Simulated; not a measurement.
# V_S-H (+1) in a 54-atom cell of ZnS (F-43m), part 2 of 2

How does the lattice of ZnS (F-43m) respond to V_S-H at charge +1, and which states lie at the filling edge? The model is a cell of 54 host atoms with 1 S taken out and 1 H put in.

Plane-wave PAW DFT, r2SCAN; relaxation and single points of a defect supercell at fixed charge in a uniform background.

So far: Set-up; Relaxation, r2SCAN.

## Step 2: Relaxation, r2SCAN (continued)

Level of this step: plane-wave PAW DFT, r2SCAN; relaxation of all atoms of a defect supercell at fixed charge in a uniform background; PAW set soft_1.

The steps of the relaxation:

```
step  energy less that of the first step (eV)  largest force component (eV/Å)
   1                                   0.0000                          0.7061
   2                                  -0.4809                          0.4041
   3                                  -0.6301                          0.1005
   4                                  -0.6424                          0.0642
   5                                  -0.6488                          0.0384
   6                                  -0.6720                          0.1437
   7                                  -0.7262                          0.1602
   8                                  -0.7705                          0.1176
   9                                  -0.7948                          0.2160
  10                                  -0.8181                          0.0693
  11                                  -0.8232                          0.0373
  12                                  -0.8245                          0.0244
  13                                  -0.8249                          0.0055
```

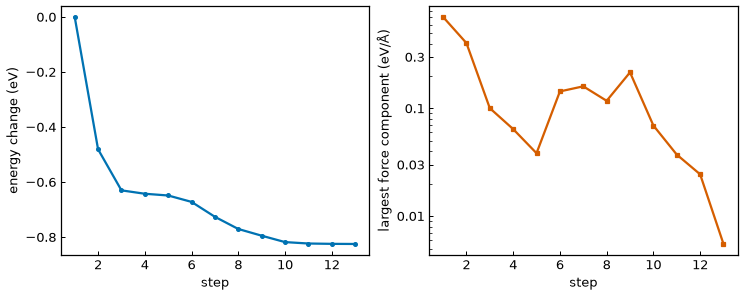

Energy and largest force along the relaxation.

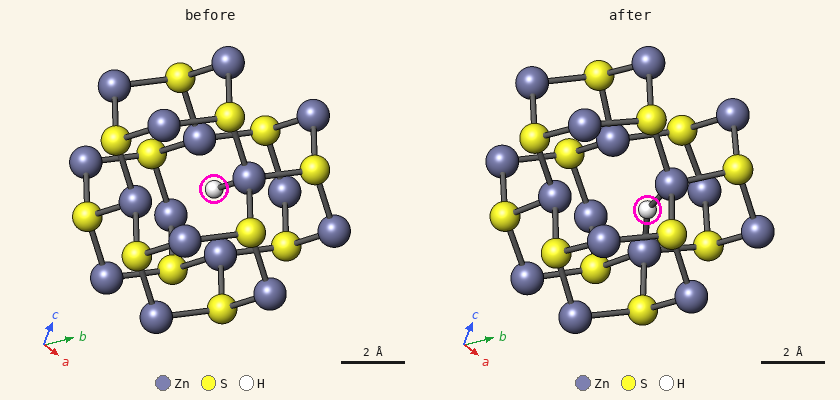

Before and after: the atoms that start within 5 Å of the centre. H54, which moves most, is ringed if it is among them.

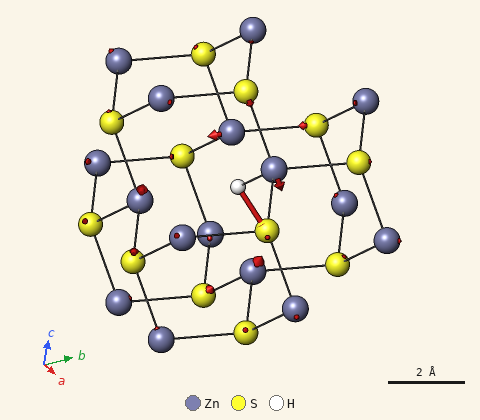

Displacements in the relaxation from the typed sites near the centre, exaggerated, the mean shift taken out; the longest in the cell stands for 0.79 Å.

The atoms that moved most (Å, from the sites as typed, ahead of the random displacement, the mean shift of all atoms taken out):

```
atom      dx      dy      dz  length
 H54  -0.317  -0.315   0.652   0.790
Zn32   0.188   0.188   0.065   0.274
Zn16  -0.155   0.133  -0.125   0.239
Zn28   0.130  -0.152  -0.126   0.236
Zn34  -0.128  -0.128   0.128   0.222
  S8   0.111   0.110   0.074   0.173
 S51  -0.080   0.092  -0.088   0.150
 S21   0.091  -0.080  -0.088   0.150
```

The largest force component ends at 0.0055 eV/Å, within the tolerance of 0.02 eV/Å. The energy fell by 0.82 eV, counted from the randomly displaced start.

Neighbours of the ideal centre at the end:

```
atom  distance (Å)
 H54         1.018
Zn32         2.163
Zn28         2.254
Zn16         2.254
Zn34         2.268
  S8         3.656
 S21         3.689
 S51         3.694
 S11         3.702
```

Neighbours of the added atoms: H54: Zn34 1.72, Zn32 1.75, Zn16 3.02 Å.

## Step 3: Single point on the relaxed structure

The relaxed structure is kept and the sampling changed to a 2×2×2 shifted mesh. This run also reports how far each state near the gap is spread, and the spin density at the nuclei.

The sampling is now a 2×2×2 shifted mesh.

Contents of qp1_M2.point/input.yaml:

```yaml
crystal:
  checkpoint: "../qp1_M2.relax.run"
  host: checkpoint
total_charge: 1
basis:
  ecutwfc: 500
  xc_grid: 2
hamiltonian:
  xc: r2scan
  pseudopotentials: { kind: paw, paw: { folder: soft_1 } }
kpoints:
  mp_grid: { grid: [2, 2, 2], shift: [0.5, 0.5, 0.5] }
magnetization:
  spin_polarized: true
  initial_magnetization: 2
  spin_locking: { lock_magnetization: hard }
scf:
  occupations: { method: fermi_dirac, width: 0.01 }
  max_iter: 100
output:
  forces: true
  eigenvalues: true
  charged_corrections:
    epsilon: 6.09
    static_epsilon: 9.21
    defect_position: [0.25, 0.583333, 0.583333]
  eigenstates: { localisation: true }
  populations: true
  efg: {}
  band_densities: [{ bands: [v1, v1] }, { bands: [c1, c1] }]
  write_density: true
  write_potential: true
  volumetric_format: npy
  elf: true
checkpoint:
  read: "../qp1_M2.relax.run"
  write: "../qp1_M2.point.run"
  compress: false
  write_wavefunctions: false
  write_every: 100000
```

Run with:

```console
$ dft run input.yaml --threads 4 --pin off --max-ram 15073MiB --backend cpu --events-out ev --progress --plain --runs-dir out
```

Numbers of over 12 decimals in the logs are rounded to 6 here.

Output:

```text
[...]
crystal.checkpoint: the structure is that of <dir>, a `relax` run, at its step 13: its result, under r2scan at a charge of 1 e; 54 atoms read, 0 with a starting moment; crystal.structure_sha256 for this input is
[...]
Crystal: 54 atoms, lattice volume = 1057.178 Å³
Basis set: ecut = 500 eV, 26813 PW (Γ), exchange–correlation on 180×180×180 points (8 copies of the dense FFT grid, shifted against one another)
Bands: 295, of which v1, the nominal top of the filled ones, is band 240 counted from 1 (239 counted from 0)
Symmetry: 1 space group operations
[...]
k-points: 4 of 8 (time reversal used)
[...]
Stability of the state it starts from, as read at its close in the collinear treatment: not read, because the mixer in use, unlike msr1, does not test its closes by its own steps (another_mixer); its run was given moments
Starting moments: Σ|m| = 2 μB on 54 of 54 sites; this step starts from the density that it was given
[...]
SCF iter  15: F=-113414.026703 eV  HF=-113414.026703 eV  |F-HF|=5.63e-9  |Δ(HF+E_count)|=   2.88e-8  Δρ=1.03e-6 (↑9.96e-7 ↓1.03e-6)  dr2=5.29e-8  dr2_τ=1.64e-10  dr2_m=2.89e-10  M=2.000 μB ∫|m|=2.165 μB  ethr=1.81e-11  ⟨swp⟩=8.0  Hψ=15396  notcnv=0
SCF 1 converged in 15 iterations: F = -113414.026703 eV  dr2 = 5.29e-8
[...]
this state was not tested for a lower state beside it, because the mixer in use, unlike msr1, does not test its closes by its own steps (another_mixer; see scf.mixing.algorithm and scf.lower_state_search)
SCF converged after 15 iterations
Magnetization: 2.0000 μB (241.0000 up, 239.0000 down)
Absolute magnetization: 2.1791 μB (∫|ρ↑−ρ↓|, with the PAW one-centre terms)
[...]
Per-site moments (μB) at R_I (Å): [(0.00573872, 0.958586), (0.025985, 0.960159), (0.0051019, 0.959647), [... 51 left out ...]
Free energy (F): -113414.026703 eV
[...]
Internal energy: -113414.022888 eV  (E = F + TS)
E sigma→0 (E₀):  -113414.024796 eV
Entropy (-TS):   -0.003815 eV (-0.071 meV/atom)
Fermi energy:    6.102320 (↑ 7.724465, ↓ 5.137107) eV
[...]
--- Forces (eV/Å), atoms counted from 1 ---
  atom   1  Zn     0.03391773     0.03528723    -0.00138174
  atom   2  S     -0.04859911    -0.05740553     0.01509390
  [... 5 atoms left out ...]
  atom   8  S     -0.02073995    -0.01621564    -0.01573368
  [... 2 atoms left out ...]
  atom  11  S     -0.02715844    -0.03033863     0.00403099
  [... 4 atoms left out ...]
  atom  16  Zn    -0.01920490     0.09181260    -0.03283532
  [... 4 atoms left out ...]
  atom  21  S     -0.03526605     0.00272964     0.02593750
  [... 3 atoms left out ...]
  atom  25  S     -0.02229715    -0.02629285     0.01066424
  [... 2 atoms left out ...]
  atom  28  Zn     0.09142773    -0.02266530    -0.03159423
  [... 3 atoms left out ...]
  atom  32  Zn     0.03524015     0.03790293     0.06712630
  [... 1 atom left out ...]
  atom  34  Zn     0.02000944     0.01986267     0.00082317
  [... 16 atoms left out ...]
  atom  51  S     -0.00081307    -0.03468349     0.02317933
  [... 2 atoms left out ...]
  atom  54  H     -0.10004521    -0.10241510    -0.04000455
  max |Σ_I F_I| component: 8.87e-4 eV/Å
--- PAW observables at the nuclei: V_zz in 10²¹ V/m², potentials from the cell's mean, atoms counted from 1 ---
  [... 14 lines on atoms farther from the defect left out ...]
  atom   8  S  V_zz =    +2.074942   η = 0.3900   by run symmetry: allowed
            electrostatic potential = -1632.325369 V   contact ρ = 19866.546037 e/Å³   contact ρ_s (e/Å³): all electrons +0.168155, valence +0.158300
  [... 4 lines on atoms farther from the defect left out ...]
  atom  11  S  V_zz =    +1.804782   η = 0.2706   by run symmetry: allowed
[...]
atom  16  Zn V_zz =    +4.369475   η = 0.9094   by run symmetry: allowed
[...]
atom  21  S  V_zz =    +1.938627   η = 0.5582   by run symmetry: allowed
[...]
atom  25  S  V_zz =    -0.961193   η = 0.9128   by run symmetry: allowed
[...]
atom  28  Zn V_zz =    +4.460829   η = 0.8853   by run symmetry: allowed
[...]
atom  32  Zn V_zz =    +3.558693   η = 0.0845   by run symmetry: allowed
[...]
atom  34  Zn V_zz =    +3.749843   η = 0.1977   by run symmetry: allowed
[...]
atom  51  S  V_zz =    +1.933358   η = 0.5618   by run symmetry: allowed
[...]
atom  54  H  V_zz =    +0.992383   η = 0.0464   by run symmetry: allowed
[...]
--- Charged-cell corrections in eV (Makov–Payne, q = +1.000 e, ε = 6.090 of the electrons, 9.210 with the ions) ---
[...]
E_corr1          = +0.335193  (monopole, q²α_M/2εL)
  F Makov-Payne    = n/a  (the rows are of the electrons' constant alone; dft place-levels tells what screens the charge)
[...]
--- Band table (eV; the first three rows and the last of 8) ---
[...]
[... further k-points left out ...]
--- Löwdin populations: 54 sites ---
  site symbol       q [e]    m [muB]
     0     Zn     10.6697     0.0011
     1      S      7.1034     0.0394
  [... 5 atoms left out ...]
     7      S      7.0882     0.0367
  [... 2 atoms left out ...]
    10      S      7.0929     0.0329
  [... 4 atoms left out ...]
    15     Zn     10.8796     0.2263
  [... 4 atoms left out ...]
    20      S      7.1075     0.0483
  [... 3 atoms left out ...]
    24      S      7.1119     0.0319
  [... 2 atoms left out ...]
    27     Zn     10.8773     0.2235
  [... 3 atoms left out ...]
    31     Zn     10.6801     0.0009
  [... 1 atom left out ...]
    33     Zn     10.6755     0.0040
  [... 16 atoms left out ...]
    50      S      7.1075     0.0486
  [... 2 atoms left out ...]
    53      H      1.5795     0.0301
  spilling = 0.010775 (of n_electrons = 480.000000)
--- Band densities, each state counted as filled ---
  window                                       electrons  max residual (eV)  cut levels
  bands: [v1, v1]                    1.000000 + 1.000000             9.4e-5           0
  bands: [c1, c1]                    1.000000 + 1.000000             4.3e-4           0
```

It took 8 min on 4 threads of Arm Neoverse V2, shared host; peak memory 8 GiB; 30 min of CPU time.

Under r2SCAN at a 2×2×2 shifted mesh the largest force component on this structure is 0.10 eV/Å, so it isn't at rest in these settings.

From eigenstates.tsv, first k-point; energies on the run's zero. The participation number counts the atoms that a state is spread over, of 54; bands count from 0.

```
spin  band  energy (eV)  occupation  participation  largest share on  share
down   232        4.674        1.00           29.7                S2   0.07
down   233        4.697        1.00           31.8               S39   0.08
down   234        4.734        1.00           36.3               S21   0.05
down   235        4.839        1.00           43.8               S31   0.04
down   236        4.885        1.00           37.1               S37   0.05
down   237        4.912        1.00           38.2               S51   0.05
down   238        5.270        0.00           36.9               S49   0.04
down   239        5.300        0.00           37.8               S31   0.04
down   240        7.862        0.00           11.2              Zn16   0.18
down   241        8.711        0.00           43.6              Zn34   0.05
down   242        8.943        0.00           20.9              Zn32   0.12
  up   235        4.805        1.00           42.4               S31   0.04
  up   236        4.828        1.00           37.1               S37   0.05
  up   237        4.845        1.00           38.0               S21   0.05
  up   238        5.209        1.00           36.7               S49   0.04
  up   239        5.220        1.00           37.0               S31   0.04
  up   240        6.986        1.00            8.3              Zn16   0.22
  up   241        8.598        0.00           39.1              Zn34   0.07
  up   242        8.903        0.00           23.9              Zn32   0.11
  up   243        9.086        0.00            8.7              Zn28   0.22
  up   244        9.343        0.00           47.8              Zn30   0.03
  up   245        9.570        0.00           47.3              Zn40   0.05
```

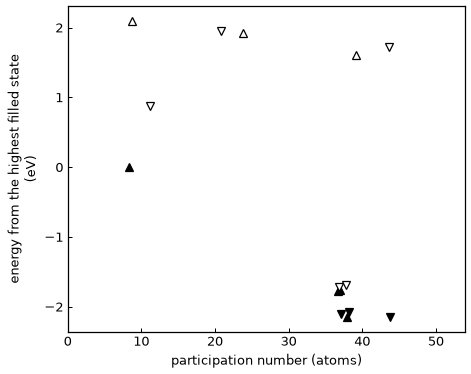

States next to the filling edge at the first k-point: energy against spread. Filled marks are occupied, open marks empty; triangles up and down are the spins.

Valence electrons by atom (Löwdin), nearest atoms first, with the excess over far atoms of the same element, which can also hold differences between inequivalent host sites (the log counts sites from 0):

```
atom  distance from the centre (Å)  electrons  excess
 H54                          1.02      1.580       -
Zn32                          2.16     10.680   0.009
Zn28                          2.25     10.877   0.206
Zn16                          2.25     10.880   0.208
Zn34                          2.27     10.676   0.004
  S8                          3.66      7.088  -0.014
 S21                          3.69      7.108   0.005
 S51                          3.69      7.107   0.005
```

The largest moments in the atoms' spheres: Zn16 0.07, Zn28 0.07, S45 0.05, S4 0.05, S47 0.04, S6 0.04 μB.

Isotropic hyperfine couplings from the contact spin densities (Fermi contact term with core polarisation, no dipolar part), the largest:

```
atom  isotope  distance from the centre (Å)  contact spin density (e/Å³)  A (MHz)
Zn16     67Zn                          2.25                         7.60    157.9
Zn28     67Zn                          2.25                         7.47    155.1
 H54       1H                          1.02                        0.158     52.2
 S45      33S                          3.86                        0.622     15.8
  S4      33S                          3.86                        0.618     15.7
 S47      33S                          3.85                        0.579     14.7
  S6      33S                          3.85                        0.575     14.6
Zn34     67Zn                          2.27                        0.608     12.6
 S27      33S                          3.85                        0.248      6.3
 S15      33S                          3.86                        0.246      6.3
```

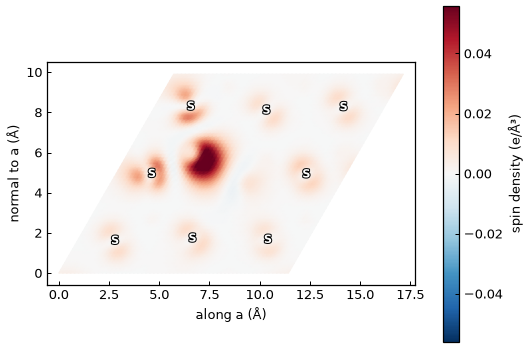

Spin density in the ac plane at fractional y = 0.583, through the centre, with atoms of S within 0.45 Å of it.

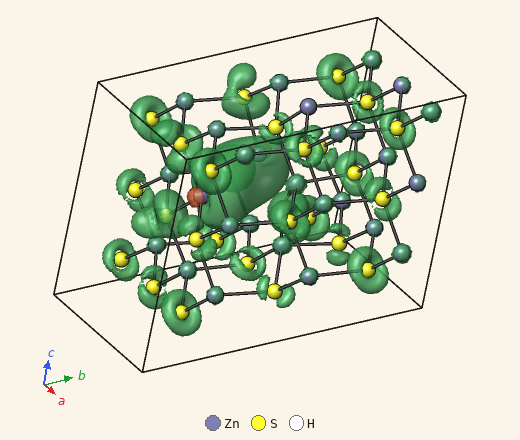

Surfaces of spin density = ±0.009 e/Å³, which hold about 50 % of the integral of its size. The two colours are the two signs.

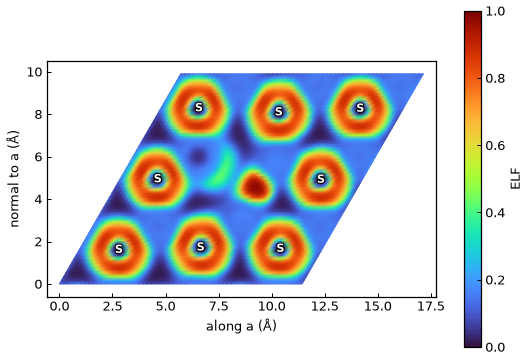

ELF in the ac plane at fractional y = 0.583, through the centre, with atoms of S within 0.45 Å of it. It is the smooth field of the valence electrons, not physical close to the nuclei.

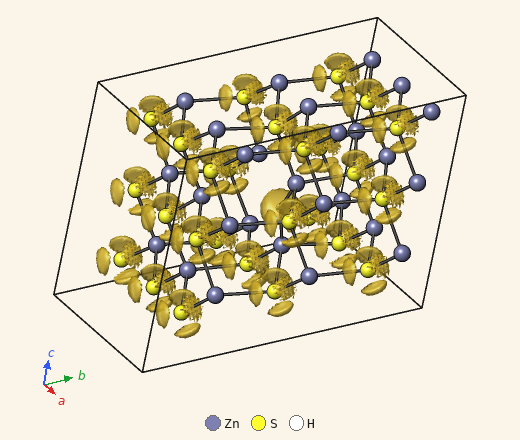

Surface of ELF = 0.85.

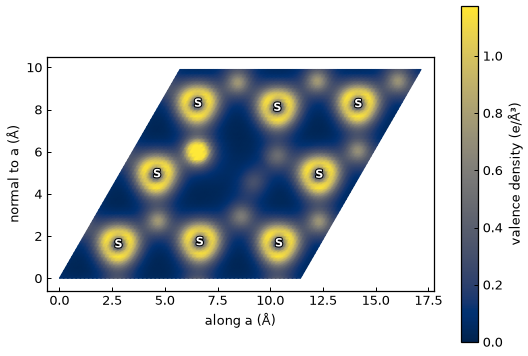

Valence density in the ac plane at fractional y = 0.583, through the centre, with atoms of S within 0.45 Å of it. It is the smooth field of the valence electrons, not physical close to the nuclei.

From the caveats of place-levels on the r2SCAN run of this state at a 2×2×2 shifted mesh, each cut to its opening words:

- charge +1 (2 μB): it parts from the run at its places by a charge that spreads by about 3.4 Å along one vector (1.6 Å or more is wide), by its potential at epsilon 6.09, taken [...]
- charge +1 (2 μB): its displacements don't fall off away from the defect: farther atoms stand 0.012 Å off the host's places
- charge +1 (2 μB): its moments are held at its close (magnetization.spin_locking), by a field of 0.965 eV a Bohr magneton, and its energy and levels are of the state that this [...]
- charge +1 (2 μB): flagged: stability check not made

## Step 4: What came out

```json
{
 "charge": "+1",
 "total moment": "2.00 μB, locked in the input",
 "energy over the lowest state of this charge, uncorrected": "2.67 eV",
 "energy gained in the first finished relaxation of this state as set up": "0.82 eV, from the start as set up",
 "largest displacement from the places given at the start": "0.79 Å",
 "atoms nearest to the centre": "H 1.02, Zn 2.16, Zn 2.25, Zn 2.25, Zn 2.27, S 3.66, S 3.69, S 3.69, S 3.70 Å",
 "states at the filling edge": "filled in part"
}
```

At charge +1 the cell relaxes by 0.82 eV from its start (a figure that depends in part on that start) in its first finished relaxation; after the last one (r2SCAN) atoms stand up to 0.79 Å from the places given at the start. place-levels (r2SCAN) holds charge +1 at 0 μB (lowest) and 2 μB (2.59 eV over the lowest), and puts (+2/+1) at 0.00 eV (with band filling) and (+1/0) at 2.30 eV above the valence top, with a gap of 2.70 eV. Another run of this charge, with another spin or start, lies 2.67 eV lower under r2SCAN at a 2×2×2 shifted mesh, so this is not the ground state. The energy fell by 0.825 eV from the randomly displaced start; against the sites as typed, H54 ends farthest off, by 0.79 Å, once the mean shift is taken out. Under r2SCAN at a 2×2×2 shifted mesh, some levels at the filling edge are filled in part, under a smearing of 0.01 eV. Under r2SCAN the spin or a carrier reads as spread out; as far as it is, those hyperfine couplings shrink as the cell grows and aren't those of a centre alone. What this leaves open: r2SCAN makes the gap too small and tends to spread out bound carriers; force components of up to 0.10 eV/Å remain in a run at the final settings.

[Logs are printed without paths, hosts, clocks, repeated set-up lines and the standing remarks that a program may print on its own settings, such as how far it seeks lower states.]

[Hosts, paths, dates, database ids (printed as entryN), source tags and the programs' standing remarks are cut or masked in the printed files.]

[A defect's name tells the site on which it was built; relaxed atoms can leave that site.]

[For some hosts the program warned that the k-mesh of the response run may be too coarse for force constants and the static dielectric constant; such warnings are not shown here.]
